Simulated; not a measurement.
# Majority and minority states of 1T-MnO₂ bilayer

1T-MnO₂ bilayer; a = 2.865 Å in the plane. Computed with r²SCAN+U (a plane-wave cutoff of 500 eV and 12 × 12 × 1 k-points). An effective U acts on Mn d (1.9 eV). Moments: Mn 2.7 μB, all in one direction; whether another order lies lower isn't shown here. The curves are smoothed (Gaussian, σ = 0.12 eV).

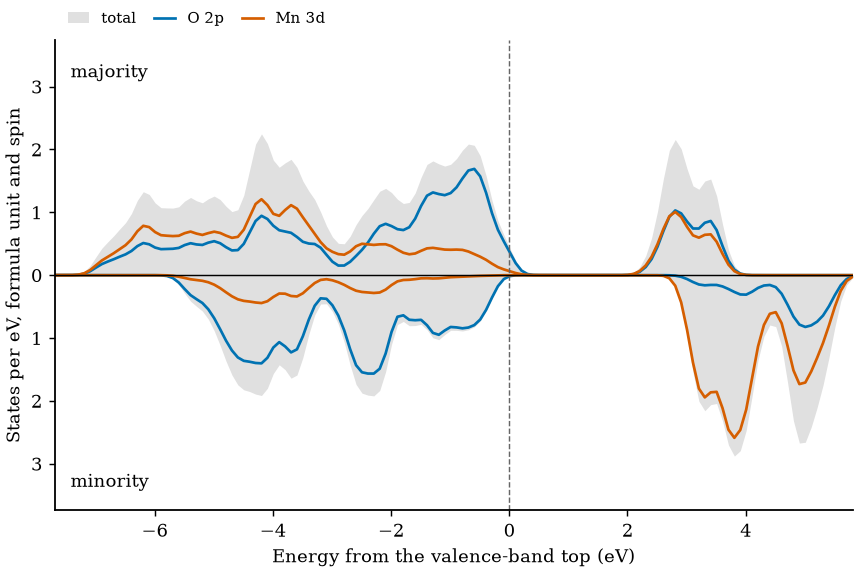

The net spin moment, the surplus of filled majority states, is 3.00 μB per formula unit. The gap is 2.4 eV wide, both spins counted. Averaged over filled and empty states, the Mn 3d states of the two spins are centred at −3.0 and 2.2 eV, an exchange splitting of 5.2 eV, to which U adds.

Run time: 25 s on 4 threads of Arm Neoverse V2, shared host (SCF, states at listed k-points, fields at the nuclei and DOS, r2SCAN+U, spin-polarised, MnO2, 6 atoms, k-mesh 12×12×1, cutoff 500 eV).
